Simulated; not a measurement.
# Structure of CO₂

CO₂ in the tetragonal space group P4₂/mnm, with a = 4.646 Å and c = 4.694 Å. The picture shows the structure after relaxing cell and atoms with PBEsol.

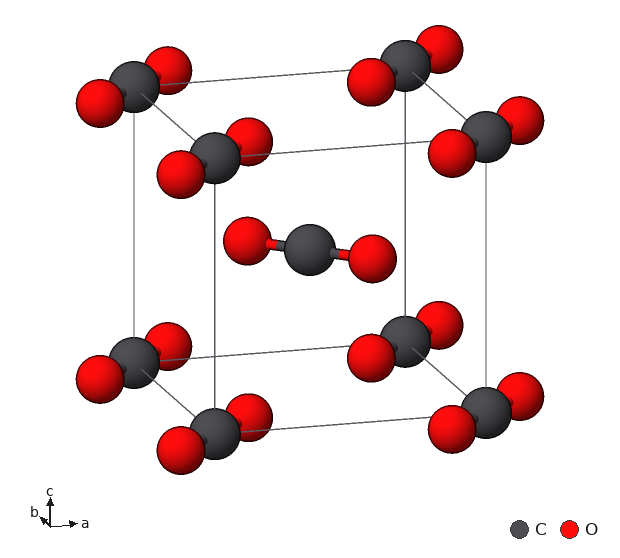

The frame is the conventional cell. Atoms beyond the cell are drawn where they complete the neighbours of those inside.

**How many O atoms surround each C, and how are they arranged?** Two O, in a straight line, 1.17 Å away.

**And seen from O: to which atoms is it bound?** To one C.

**Which formula do these two numbers give?** Each C has 2 bonds to O and each O has 1 to C, so there are 2/1 = 2 O for each C: CO₂.

The structure is taken as given: this run doesn't tell whether it is the form that the compound takes at room conditions.

Measured cost: 6.9 s on 8 threads of Arm Neoverse V2, shared host (cell relaxation, PBEsol, CO2, 6 atoms, k-mesh 6×6×4, cutoff 420 eV).
